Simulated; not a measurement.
# Run report: Mo27SiH9C2N, geometry relaxation (part 1 of 4)

Mo27SiH9C2N (slab, 40 atoms in the cell), computed with DFT PBE+D3(BJ), scalar-relativistic, plane waves, PAW, no spin polarisation.

The structure derives from an entry of the Crystallography Open Database. The input holds or restrains some coordinates. Forces given for the steps count only the free coordinates. It belongs to a series of runs on one base structure; here: 1 DMAS a cell, flat, over a hollow Mo-Mo-Mo site.

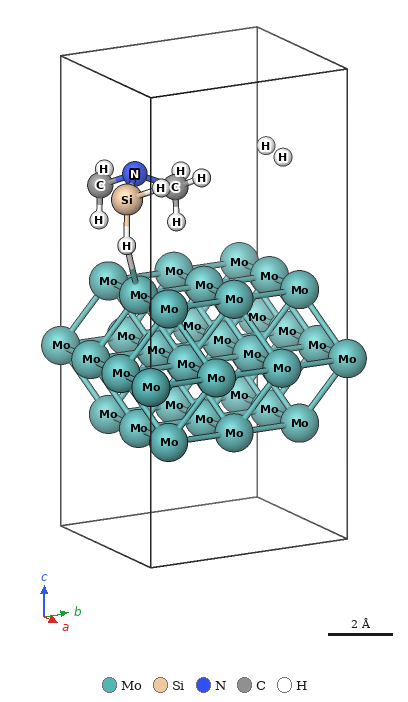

Figure 1. The input geometry (ball-and-stick view of the cell of the calculation, with the vacuum cut short, seen slightly off an axis). An atom can appear more than once, as a periodic image.

**Input file**
```yaml
crystal:
  lattice:
    - [8.1325419176, 0.0, 0.0]
    - [-2.7108473059, 7.6674340509, 0.0]
    - [0.0, 0.0, 24.4210951133]
  atoms:
    - { symbol: Mo, position: [0.1666666667, 0.1666666667, 0.327585637] }
    - { symbol: Mo, position: [0.1666666667, 0.5, 0.327585637] }
    - { symbol: Mo, position: [0.1666666667, 0.8333333333, 0.327585637] }
    - { symbol: Mo, position: [0.5, 0.1666666667, 0.327585637] }
    - { symbol: Mo, position: [0.5, 0.5, 0.327585637] }
    - { symbol: Mo, position: [0.5, 0.8333333333, 0.327585637] }
    - { symbol: Mo, position: [0.8333333333, 0.1666666667, 0.327585637] }
    - { symbol: Mo, position: [0.8333333333, 0.5, 0.327585637] }
    - { symbol: Mo, position: [0.8333333333, 0.8333333333, 0.327585637] }
    - { symbol: Mo, position: [0.3333333333, 0.3333333333, 0.4155752141] }
    - { symbol: Mo, position: [0.3333333333, 0.6666666667, 0.4155752141] }
    - { symbol: Mo, position: [0.3333333333, 0.0, 0.4155752141] }
    - { symbol: Mo, position: [0.6666666667, 0.3333333333, 0.4155752141] }
    - { symbol: Mo, position: [0.6666666667, 0.6666666667, 0.4155752141] }
    - { symbol: Mo, position: [0.6666666667, 0.0, 0.4155752141] }
    - { symbol: Mo, position: [0.0, 0.3333333333, 0.4155752141] }
    - { symbol: Mo, position: [0.0, 0.6666666667, 0.4155752141] }
    - { symbol: Mo, position: [0.0, 0.0, 0.4155752141] }
    - { symbol: Mo, position: [0.5, 0.5, 0.5035600723] }
    - { symbol: Mo, position: [0.5, 0.8333333333, 0.5035600723] }
    - { symbol: Mo, position: [0.5, 0.1666666667, 0.5035600723] }
    - { symbol: Mo, position: [0.8333333333, 0.5, 0.5035600723] }
    - { symbol: Mo, position: [0.8333333333, 0.8333333333, 0.5035600723] }
    - { symbol: Mo, position: [0.8333333333, 0.1666666667, 0.5035600723] }
    - { symbol: Mo, position: [0.1666666667, 0.5, 0.5035600723] }
    - { symbol: Mo, position: [0.1666666667, 0.8333333333, 0.5035600723] }
    - { symbol: Mo, position: [0.1666666667, 0.1666666667, 0.5035600723] }
    - { symbol: Si, position: [0.6046486407, 0.0602377995, 0.6390617763] }
    - { symbol: "N", position: [0.4546291607, 0.168842347, 0.6605677734] }
    - { symbol: C, position: [0.5140042112, 0.3481555754, 0.6395122065] }
    - { symbol: C, position: [0.2797516265, 0.0731345487, 0.6395122065] }
    - { symbol: H, position: [0.7797402907, 0.1548087093, 0.6604776873] }
    - { symbol: H, position: [0.6111111111, 0.0555555556, 0.5789047689] }
    - { symbol: H, position: [0.5465084823, -0.1190195068, 0.6604776873] }
    - { symbol: H, position: [0.424163889, 0.4171670255, 0.6532708033] }
    - { symbol: H, position: [0.6452103646, 0.4215914642, 0.6561699362] }
    - { symbol: H, position: [0.5197297966, 0.350915943, 0.5939450444] }
    - { symbol: H, position: [0.185727672, 0.1372329362, 0.6532708033] }
    - { symbol: H, position: [0.2781981257, 0.0673471187, 0.5939450444] }
    - { symbol: H, position: [0.2334898439, -0.0617935958, 0.6561699362] }
basis:
  ecutwfc: 420
kpoints:
  mp_grid: { grid: [3, 3, 1] }
hamiltonian:
  xc: pbe
  dispersion: d3bj
scf:
  occupations: { method: gaussian, width: 0.1 }
output:
  forces: true
  eigenvalues: true
  write_density: true
  write_potential: true
  elf: true
  volumetric_format: npy
relax:
  adjacent_minimum: "off"
  f_tol: 0.04
  max_steps: 100
  constraints: [{ sites: [0, 1, 2, 3, 4, 5, 6, 7, 8] }]
efield:
  axis: 3
  dipole_correction: true
  ramp_width: 0.04
```

Hardware: 8 threads of Intel Xeon (Emerald Rapids), 32 GiB of memory available, shared host.

Command:
```bash
dft run input.yaml --threads 8 --pin off --max-ram 20480MiB --backend cpu --events-out ev --progress --plain --runs-dir out
```

**Log**
```
Engine: dft, x86_64-unknown-linux-gnu
Pseudopotentials: kind: paw
Pseudopotential: Mo, paw, valence charge 14, recommended cutoff 420 eV (normal), Mo.paw
Pseudopotential: Si, paw, valence charge 4, recommended cutoff 420 eV (normal), Si.paw
Pseudopotential: N, paw, valence charge 5, recommended cutoff 420 eV (normal), N.paw
Pseudopotential: C, paw, valence charge 4, recommended cutoff 420 eV (normal), C.paw
Pseudopotential: H, paw, valence charge 1, recommended cutoff 420 eV (normal), H.paw
Functional definition: PBE
  parameter kappa = 0.804
  parameter beta = 0.06672455060314922
  exchange = pbe_x(kappa = kappa, mu = beta*pi^2/3)
  correlation = pbe_c(beta = beta)
Crystal: 40 atoms, lattice volume = 1522.795 Å³
Basis set: ecut = 420 eV, 29749 PW (Γ), exchange–correlation on 120×120×360 points (8 copies of the dense FFT grid, shifted against one another)
Bands: 243, of which v1, the nominal top of the filled ones, is band 202 counted from 1 (201 counted from 0)
Symmetry: 1 space group operations
Space group: P1 (ITA 1), of the structure as read, at distance tolerance 1.2e-4 Å
k-points: 5 of 9 (time reversal used)
Non-local potential: Mo, projectors of the file, l = 0: 3, l = 1: 2, l = 2: 2, l = 3: 1
Non-local potential: Si, projectors of the file, l = 0: 2, l = 1: 2, l = 2: 2
Non-local potential: N, projectors of the file, l = 0: 2, l = 1: 2, l = 2: 1
Non-local potential: C, projectors of the file, l = 0: 2, l = 1: 2, l = 2: 1
Non-local potential: H, projectors of the file, l = 0: 2, l = 1: 1
PAW form: soft (Blöchl's): semilocal exchange-correlation on the pseudo side does not see the compensation charge
PAW one-centre angular grid: Mo, 590 points (default); XC on 64 Gauss nodes
PAW one-centre angular grid: Si, 110 points (default); XC on 64 Gauss nodes
PAW one-centre angular grid: N, 110 points (default); XC on 64 Gauss nodes
PAW one-centre angular grid: C, 110 points (default); XC on 64 Gauss nodes
PAW one-centre angular grid: H, 110 points (default); XC on 64 Gauss nodes
Initial density: superposition of atomic densities (neutral atoms: chi_scale 0, normalization atom), corrected by the library's trained network
Initial wavefunctions: pseudopotential atomic-orbital guess
Functional: x = pbe(κ = 0.804, μ = 0.2195149727645171), c = pbe(β = 0.06672455060314922)
SCF iter   1: F=—  HF=-135469.723015 eV  |F-HF|=—  |Δ(HF+E_count)|=         —  Δρ=4.56e-3  dr2=6.81e-1  ethr=1.77e-3  p=0.262 e·Å  D=3.11e-2 V/Å  ΔV_dip=-0.76 eV  dr2_dipole=5.72e-2  V_vac-E_F(+/−)=4.10/4.86 eV  ⟨swp⟩=9.8  Hψ=5603  notcnv=0
efield: sawtooth ramp at fractional position 0.9741 (placed from the atoms, in the widest stretch of the axis that holds none; the zero of the levels goes with the place), width 0.0400; the density the first Hamiltonian is built on has a dipole p = 0.262 e·Å; the dipole correction subtracts the counter field D = 3.11e-2 V/Å, which shifts the + side's vacuum level by -0.76 eV against the − side's; the planar-averaged density in the ramp window peaks in size at 3.3e-5 e/Å³
preconditioner: auto → LDOS  [metal: Δε(μ)=0.071 eV  Ē_g=4.586 eV  σ=0.100 eV  W_gap=0.38  n_scr=258 (ndim 8)  ℏωp=13.0 eV  f_vac=0.591  D(μ)=29.24/eV (n_scr^D=170)  β→1.0]
SCF iter   2: F=—  HF=-135469.717554 eV  |F-HF|=—  |Δ(HF+E_count)|=   5.46e-3  Δρ=2.68e-3  dr2=2.23e-1  ethr=1.69e-4  p=0.277 e·Å  D=3.29e-2 V/Å  ΔV_dip=-0.80 eV  dr2_dipole=1.60e-3  V_vac-E_F(+/−)=3.85/4.66 eV  ⟨swp⟩=3.0  Hψ=2868  notcnv=0  defer=59
SCF iter   3: F=—  HF=-135469.686520 eV  |F-HF|=—  |Δ(HF+E_count)|=   3.10e-2  Δρ=5.74e-4  dr2=1.25e-2  ethr=5.52e-5  p=0.266 e·Å  D=3.16e-2 V/Å  ΔV_dip=-0.77 eV  dr2_dipole=2.06e-4  V_vac-E_F(+/−)=3.93/4.70 eV  ⟨swp⟩=2.0  Hψ=1570  notcnv=0  defer=59
SCF iter   4: F=—  HF=-135469.688531 eV  |F-HF|=—  |Δ(HF+E_count)|=   2.01e-3  Δρ=1.81e-4  dr2=7.01e-4  ethr=3.09e-6  p=0.267 e·Å  D=3.17e-2 V/Å  ΔV_dip=-0.78 eV  dr2_dipole=2.35e-7  V_vac-E_F(+/−)=3.91/4.68 eV  ⟨swp⟩=2.4  Hψ=1860  notcnv=0  defer=2
SCF iter   5: F=—  HF=-135469.688616 eV  |F-HF|=—  |Δ(HF+E_count)|=   8.44e-5  Δρ=6.13e-5  dr2=7.37e-5  ethr=1.73e-7  p=0.268 e·Å  D=3.18e-2 V/Å  ΔV_dip=-0.78 eV  dr2_dipole=1.73e-6  V_vac-E_F(+/−)=3.91/4.68 eV  ⟨swp⟩=3.4  Hψ=2108  notcnv=0  defer=2
SCF iter   6: F=-135469.688668 eV  HF=-135469.688673 eV  |F-HF|=5.12e-6  |Δ(HF+E_count)|=   5.73e-5  Δρ=2.62e-5  dr2=1.89e-5  ethr=9.90e-9  p=0.268 e·Å  D=3.18e-2 V/Å  ΔV_dip=-0.78 eV  dr2_dipole=4.25e-7  V_vac-E_F(+/−)=3.90/4.68 eV  ⟨swp⟩=26.0  Hψ=14221  notcnv=0
SCF 1 converged in 6 iterations: F = -135469.688668 eV  dr2 = 1.89e-5
  greatest PAW one-centre occupation: 0.998 electrons in one spin orbital (limit 2), on the Mo atom at site 21 (counted from 0), in its partial waves of l = 0
relax step   1: F+E_penalty+E_count = -135469.68866792 eV  Δ(F+E_penalty+E_count) = +0.000e0 eV  max|allowed force component| = 1.790e0 eV/Å  Δτ_max = 0.0000 Å  (6 SCF iters, dr2 threshold 4.00e-5 eV, accepted)
Initial density: handed on by an earlier stage of this run
Initial wavefunctions: those handed on with the density
iter 1 solved again at ethr=1.47e-4 eV; its pass at ethr=3.10e-3 eV (dr2=5.94e-1 eV) is discarded
SCF iter   1: F=—  HF=-135470.075967 eV  |F-HF|=—  |Δ(HF+E_count)|=         —  Δρ=8.47e-3  dr2=6.11e-1  ethr=1.47e-4  p=0.268 e·Å  D=3.18e-2 V/Å  ΔV_dip=-0.78 eV  dr2_dipole=1.40e-4  V_vac-E_F(+/−)=3.90/4.68 eV  ⟨swp⟩=1.8  Hψ=4092  notcnv=0  defer=38
efield: sawtooth ramp at fractional position 0.9741 (handed on by an earlier solve), width 0.0400; the density the first Hamiltonian is built on has a dipole p = 0.268 e·Å; the dipole correction subtracts the counter field D = 3.18e-2 V/Å, which shifts the + side's vacuum level by -0.78 eV against the − side's; the planar-averaged density in the ramp window peaks in size at 4.6e-6 e/Å³
preconditioner: auto → LDOS  [metal: Δε(μ)=0.064 eV  Ē_g=4.561 eV  σ=0.100 eV  W_gap=0.34  n_scr=258 (ndim 8)  ℏωp=13.0 eV  f_vac=0.590  D(μ)=30.02/eV (n_scr^D=178)  β→1.0]
SCF iter   2: F=—  HF=-135469.983033 eV  |F-HF|=—  |Δ(HF+E_count)|=   9.29e-2  Δρ=1.91e-3  dr2=7.31e-2  ethr=1.47e-4  p=0.273 e·Å  D=3.24e-2 V/Å  ΔV_dip=-0.79 eV  dr2_dipole=3.78e-4  V_vac-E_F(+/−)=3.88/4.67 eV  ⟨swp⟩=3.0  Hψ=1599  notcnv=0  defer=38
SCF iter   3: F=—  HF=-135469.965324 eV  |F-HF|=—  |Δ(HF+E_count)|=   1.77e-2  Δρ=6.38e-4  dr2=1.02e-2  ethr=1.81e-5  p=0.316 e·Å  D=3.76e-2 V/Å  ΔV_dip=-0.92 eV  dr2_dipole=2.97e-4  V_vac-E_F(+/−)=3.75/4.67 eV  ⟨swp⟩=3.8  Hψ=2463  notcnv=0  defer=51
SCF iter   4: F=—  HF=-135469.963128 eV  |F-HF|=—  |Δ(HF+E_count)|=   2.20e-3  Δρ=1.47e-4  dr2=4.26e-4  ethr=2.53e-6  p=0.305 e·Å  D=3.63e-2 V/Å  ΔV_dip=-0.89 eV  dr2_dipole=5.19e-6  V_vac-E_F(+/−)=3.78/4.67 eV  ⟨swp⟩=2.4  Hψ=1762  notcnv=0  defer=51
SCF iter   5: F=-135469.963065 eV  HF=-135469.963089 eV  |F-HF|=2.36e-5  |Δ(HF+E_count)|=   3.95e-5  Δρ=3.92e-5  dr2=4.97e-5  ethr=2.48e-8  p=0.305 e·Å  D=3.63e-2 V/Å  ΔV_dip=-0.89 eV  dr2_dipole=3.75e-6  V_vac-E_F(+/−)=3.78/4.67 eV  ⟨swp⟩=24.0  Hψ=13843  notcnv=0
SCF 2 converged in 5 iterations: F = -135469.963065 eV  dr2 = 4.97e-5
[... from here on the iterations of each SCF are left out, up to the last one ...]
relax step   2: F+E_penalty+E_count = -135469.96306494 eV  Δ(F+E_penalty+E_count) = -2.744e-1 eV  max|allowed force component| = 1.002e0 eV/Å  Δτ_max = 0.1940 Å  (5 SCF iters, dr2 threshold 1.00e-4 eV, accepted)
[... from here on the SCF iterations and repeated set-up lines of each step are left out, up to the last step ...]
SCF 3 converged in 6 iterations: F = -135470.150740 eV  dr2 = 1.41e-5
relax step   3: F+E_penalty+E_count = -135470.15074002 eV  Δ(F+E_penalty+E_count) = -1.877e-1 eV  max|allowed force component| = 4.891e-1 eV/Å  Δτ_max = 0.1982 Å  (6 SCF iters, dr2 threshold 6.27e-5 eV, accepted)
SCF 4 converged in 5 iterations: F = -135470.308148 eV  dr2 = 3.69e-5
relax step   4: F+E_penalty+E_count = -135470.30814770 eV  Δ(F+E_penalty+E_count) = -1.574e-1 eV  max|allowed force component| = 4.421e-1 eV/Å  Δτ_max = 0.2000 Å  (5 SCF iters, dr2 threshold 5.70e-5 eV, accepted)
SCF 5 converged in 5 iterations: F = -135470.463180 eV  dr2 = 3.50e-5
relax step   5: F+E_penalty+E_count = -135470.46317958 eV  Δ(F+E_penalty+E_count) = -1.550e-1 eV  max|allowed force component| = 4.966e-1 eV/Å  Δτ_max = 0.1948 Å  (5 SCF iters, dr2 threshold 4.66e-5 eV, accepted)
SCF 6 converged in 5 iterations: F = -135470.620161 eV  dr2 = 3.09e-5
relax step   6: F+E_penalty+E_count = -135470.62016115 eV  Δ(F+E_penalty+E_count) = -1.570e-1 eV  max|allowed force component| = 4.511e-1 eV/Å  Δτ_max = 0.1949 Å  (5 SCF iters, dr2 threshold 1.00e-4 eV, accepted)
SCF 7 converged in 6 iterations: F = -135470.797856 eV  dr2 = 8.19e-6
relax step   7: F+E_penalty+E_count = -135470.79785573 eV  Δ(F+E_penalty+E_count) = -1.777e-1 eV  max|allowed force component| = 2.986e-1 eV/Å  Δτ_max = 0.1919 Å  (6 SCF iters, dr2 threshold 1.00e-4 eV, accepted)
SCF 8 converged in 6 iterations: F = -135470.909152 eV  dr2 = 5.30e-6
relax step   8: F+E_penalty+E_count = -135470.90915156 eV  Δ(F+E_penalty+E_count) = -1.113e-1 eV  max|allowed force component| = 3.371e-1 eV/Å  Δτ_max = 0.1950 Å  (6 SCF iters, dr2 threshold 3.91e-5 eV, accepted)
SCF 9 converged in 5 iterations: F = -135470.972223 eV  dr2 = 2.88e-5
relax step   9: F+E_penalty+E_count = -135470.97222300 eV  Δ(F+E_penalty+E_count) = -6.307e-2 eV  max|allowed force component| = 1.870e-1 eV/Å  Δτ_max = 0.1906 Å  (5 SCF iters, dr2 threshold 4.98e-5 eV, accepted)
SCF 10 converged in 6 iterations: F = -135471.043411 eV  dr2 = 3.61e-6
relax step  10: F+E_penalty+E_count = -135471.04341141 eV  Δ(F+E_penalty+E_count) = -7.119e-2 eV  max|allowed force component| = 3.182e-1 eV/Å  Δτ_max = 0.2000 Å  (6 SCF iters, dr2 threshold 1.08e-5 eV, accepted)
SCF 11 converged in 5 iterations: F = -135471.187866 eV  dr2 = 1.44e-5
relax step  11: F+E_penalty+E_count = -135471.18786639 eV  Δ(F+E_penalty+E_count) = -1.445e-1 eV  max|allowed force component| = 6.110e-1 eV/Å  Δτ_max = 0.1986 Å  (5 SCF iters, dr2 threshold 3.12e-5 eV, accepted)
SCF 12 converged in 5 iterations: F = -135471.413422 eV  dr2 = 1.23e-5
relax step  12: F+E_penalty+E_count = -135471.41342207 eV  Δ(F+E_penalty+E_count) = -2.256e-1 eV  max|allowed force component| = 8.092e-1 eV/Å  Δτ_max = 0.1950 Å  (5 SCF iters, dr2 threshold 1.00e-4 eV, accepted)
SCF 13 converged in 5 iterations: F = -135471.643220 eV  dr2 = 1.06e-5
relax step  13: F+E_penalty+E_count = -135471.64322046 eV  Δ(F+E_penalty+E_count) = -2.298e-1 eV  max|allowed force component| = 6.270e-1 eV/Å  Δτ_max = 0.1950 Å  (5 SCF iters, dr2 threshold 1.00e-4 eV, accepted)
SCF 14 converged in 5 iterations: F = -135471.809487 eV  dr2 = 1.47e-5
relax step  14: F+E_penalty+E_count = -135471.80948705 eV  Δ(F+E_penalty+E_count) = -1.663e-1 eV  max|allowed force component| = 2.893e-1 eV/Å  Δτ_max = 0.1949 Å  (5 SCF iters, dr2 threshold 1.00e-4 eV, accepted)
SCF 15 converged in 6 iterations: F = -135471.936621 eV  dr2 = 3.58e-6
relax step  15: F+E_penalty+E_count = -135471.93662115 eV  Δ(F+E_penalty+E_count) = -1.271e-1 eV  max|allowed force component| = 2.320e-1 eV/Å  Δτ_max = 0.2000 Å  (6 SCF iters, dr2 threshold 1.78e-5 eV, accepted)
SCF 16 converged in 6 iterations: F = -135472.033918 eV  dr2 = 5.18e-6
relax step  16: F+E_penalty+E_count = -135472.03391814 eV  Δ(F+E_penalty+E_count) = -9.730e-2 eV  max|allowed force component| = 2.960e-1 eV/Å  Δτ_max = 0.1945 Å  (6 SCF iters, dr2 threshold 1.15e-5 eV, accepted)
SCF 17 converged in 5 iterations: F = -135472.103140 eV  dr2 = 3.50e-5
relax step  17: F+E_penalty+E_count = -135472.10313990 eV  Δ(F+E_penalty+E_count) = -6.922e-2 eV  max|allowed force component| = 1.579e-1 eV/Å  Δτ_max = 0.1916 Å  (5 SCF iters, dr2 threshold 5.63e-5 eV, accepted)
SCF 18 converged in 6 iterations: F = -135472.134939 eV  dr2 = 3.32e-6
relax step  18: F+E_penalty+E_count = -135472.13493946 eV  Δ(F+E_penalty+E_count) = -3.180e-2 eV  max|allowed force component| = 1.851e-1 eV/Å  Δτ_max = 0.1951 Å  (6 SCF iters, dr2 threshold 7.10e-6 eV, accepted)
SCF 19 converged in 6 iterations: F = -135472.152432 eV  dr2 = 2.16e-6
relax step  19: F+E_penalty+E_count = -135472.15243199 eV  Δ(F+E_penalty+E_count) = -1.749e-2 eV  max|allowed force component| = 2.069e-1 eV/Å  Δτ_max = 0.1941 Å  (6 SCF iters, dr2 threshold 9.75e-6 eV, accepted)
SCF 20 converged in 5 iterations: F = -135472.163926 eV  dr2 = 8.22e-6
relax step  20: F+E_penalty+E_count = -135472.16392561 eV  Δ(F+E_penalty+E_count) = -1.149e-2 eV  max|allowed force component| = 1.796e-1 eV/Å  Δτ_max = 0.1797 Å  (5 SCF iters, dr2 threshold 4.28e-5 eV, accepted)
SCF 21 converged in 5 iterations: F = -135472.173188 eV  dr2 = 8.01e-6
relax step  21: F+E_penalty+E_count = -135472.17318789 eV  Δ(F+E_penalty+E_count) = -9.262e-3 eV  max|allowed force component| = 1.701e-1 eV/Å  Δτ_max = 0.1669 Å  (5 SCF iters, dr2 threshold 2.43e-5 eV, accepted)
SCF 22 converged in 5 iterations: F = -135472.178873 eV  dr2 = 1.01e-5
```

Time and hardware: the PBE+D3(BJ) relaxation behind this (40 atoms in its input) needed 7.4 min on 8 threads of Intel Xeon Platinum 8559C (Emerald Rapids). The machine was shared, so the time is rough. The program was a development build.
